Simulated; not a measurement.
**Ag2F2: single-point calculation**

- system: Ag2F2, multiplicity 3
- method: UKS PBE0-D4/def2-SVP

The geometry comes from this level: PBE-D4/def2-TZVP.

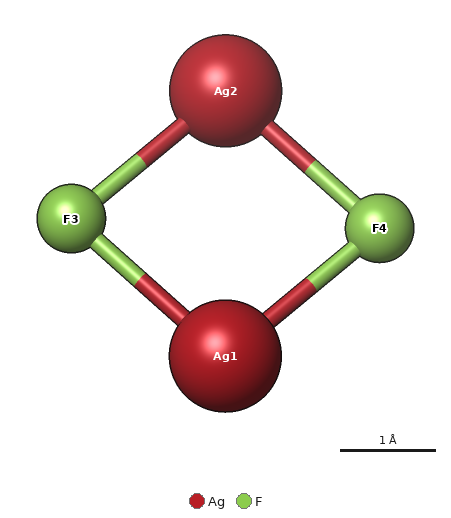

Fig. 1: The input geometry (ball-and-stick view, seen at a tilt; atoms are numbered from 1 in the order of the input). Sticks mark near contacts.

Input file
```yaml
crystal:
  periodic: [false, false, false]
  atoms:
    - {symbol: Ag, position_ang: [-0.725800, 0.152828, -1.269181]}
    - {symbol: Ag, position_ang: [0.725808, -0.152820, 1.268892]}
    - {symbol: F, position_ang: [-0.260629, -1.608624, -0.044952]}
    - {symbol: F, position_ang: [0.260621, 1.608616, 0.045250]}
basis:
  gaussian: {orbitals: def2-SVP, initial_orbitals: start.molden}
magnetization: {spin_polarized: true, initial_magnetization: 2}
hamiltonian: {xc: pbe0, dispersion: d4}
output: {orbitals: {seedname: orbitals}}
```

Run as:
```bash
dft run in.yaml --threads 4 --pin off --events-out ev --progress --plain --max-ram 3916MiB
```

What the program printed
```
Functional definition: PBE0
  name "PBE0"
  cite "Adamo & Barone, J. Chem. Phys. 110, 6158 (1999) doi:10.1063/1.478522"
  cite "Perdew, Burke & Ernzerhof, Phys. Rev. Lett. 77, 3865 (1996) doi:10.1103/PhysRevLett.77.3865"
  parent pbe
  parameter a = 0.25
  parameter kappa = 0.804
  parameter beta = 0.06672455060314922
  exchange = (1 - a)*pbe_x(kappa = kappa, mu = beta*pi^2/3) + a*exact_x
  correlation = pbe_c(beta = beta)
922 factors; integrals over basis functions are off by at most 8.2e-4 eV
mean field evaluation 1: about -13418.9430 eV, gradient 9.2e0 eV
mean field evaluation 2: about -13419.2144 eV, gradient 3.8e-1 eV
mean field evaluation 4: about -13419.3804 eV, gradient 6.6e-3 eV
mean field evaluation 8: about -13419.3849 eV, gradient 1.6e-1 eV
mean field evaluation 16: about -13419.3916 eV, gradient 1.8e-5 eV
mean field evaluation 32: about -13419.3804 eV, gradient 1.8e-2 eV
mean field evaluation 64: about -13418.5185 eV, gradient 7.2e0 eV
mean field -13419.39161455 eV, -493.1535458442 hartree, gradient 1.3e-5 eV, S^2 2.007303; 7 other end points of the search recorded, 0 dependent functions left out
reference -13419.39165085 eV, -493.1535471782 hartree; 29, 27 occupied and 61, 63 virtual orbitals, 922 factors
Total energy: -13419.48284295 eV, -493.1568984263 hartree
```

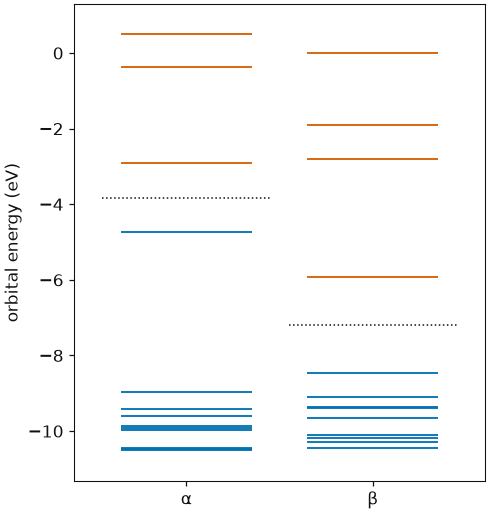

Fig. 2: Orbital energies near the frontier for α and β spins; the dotted line parts filled from empty levels, and levels within 0.02 eV of each other stand side by side. α: highest filled −4.73 eV, lowest empty −2.91 eV, 1.82 eV apart; β: highest filled −8.47 eV, lowest empty −5.91 eV, 2.56 eV apart.

Summary

- outcome: converged
- total energy: −13419.4828 eV
- mean-field energy: −13419.3917 eV
- dispersion energy: −0.0912 eV
- ⟨S²⟩: 2.007
- SCF solution under orbital rotations: stable
- HOMO (either spin): −4.73 eV
- LUMO (either spin): −5.91 eV
- hardware: 4 threads of Arm Neoverse V2, 23 GiB of memory available, shared host
- wall time: 9 s (CPU time 32 s)
- peak memory: 0.27 GiB
